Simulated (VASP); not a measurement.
# LaN: density of states

LaN (space group P6₃mc, No. 186), a = 4.136 Å and c = 5.923 Å. Computed with r²SCAN and spin–orbit coupling in VASP (6 × 6 × 4 k-points). The cell is a computed one from the Materials Project. Zero is the top of the valence band.

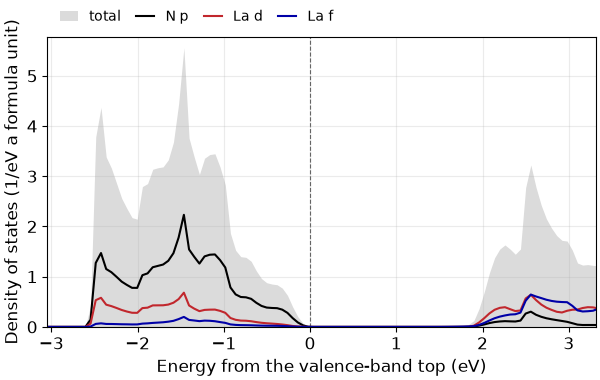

A gap of 1.46 eV parts the filled from the empty states on this mesh. The filled states reach without a break from zero down to about −2.5 eV and hold 6 electrons a formula unit; taken together they are mainly N p (about 40 %). The run's other 10 electrons a formula unit lie deeper. r²SCAN as a rule gives too small a gap, so the measured one is probably larger. Just above the gap the states are so sparse that the curve seems empty up to about 1.8 eV. The curves by orbital and the shares of the total count only what lies inside spheres round the atoms; the rest lies between them. This is not the usual form of LaN, which has the space group Fm3̄m.

Run time: 3.2 min on 4 MPI ranks of Intel Xeon 6975P-C (Granite Rapids), shared host (VASP, SCF and DOS, r2SCAN, spin-orbit, LaN, 4 atoms, k-mesh 6×6×4, cutoff 520 eV).
